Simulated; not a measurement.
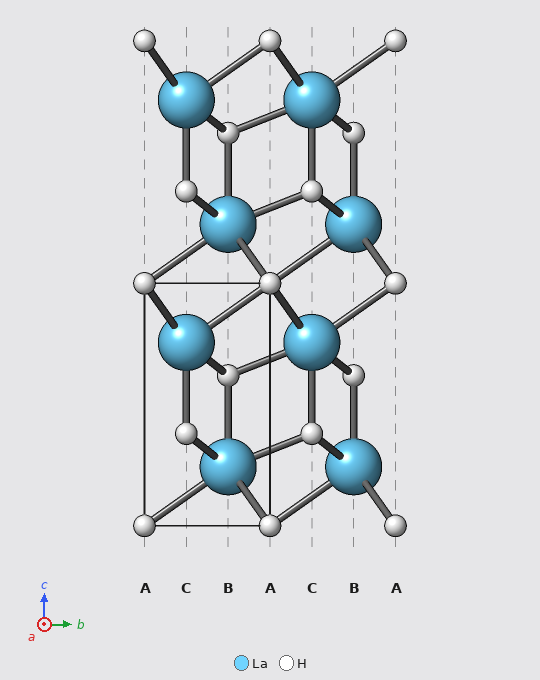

The picture looks along a close-packed row of the hexagonal mesh; c points upwards. The dashed lines mark the three columns A (0, 0), B (1/3, 2/3) and C (2/3, 1/3). The sequence starts with the first layer at or above the cell's origin.

System La₂H₃ (space group P-3m1, No. 164); source of the atomic positions: the end point of a relaxation with DFT PBE, scalar-relativistic, plane waves, PAW; the starting structure was generated, so it need not be a known form of this composition.

### Read off the stacking sequence over one period.

H(A) – La(B) – H(C) – H(B) – La(C) (five layers in 6.44 Å).

Heights of the layers:

```json
{"layer": "1", "atoms (column)": "H(A)", "height (Å)": "0.00", "to next (Å)": "1.57"}
{"layer": "2", "atoms (column)": "La(B)", "height (Å)": "1.57", "to next (Å)": "0.88"}
{"layer": "3", "atoms (column)": "H(C)", "height (Å)": "2.45", "to next (Å)": "1.55"}
{"layer": "4", "atoms (column)": "H(B)", "height (Å)": "3.99", "to next (Å)": "0.88"}
{"layer": "5", "atoms (column)": "La(C)", "height (Å)": "4.87", "to next (Å)": "1.57"}
```

Run time: the PBE cell relaxation behind this (5 atoms in its input) took 90 s (wall time) on one thread of Intel Xeon Platinum 8259CL (Skylake/Cascade Lake), with a peak memory of 0.52 GiB. The host was shared, so the time is rough. The program was a development build.
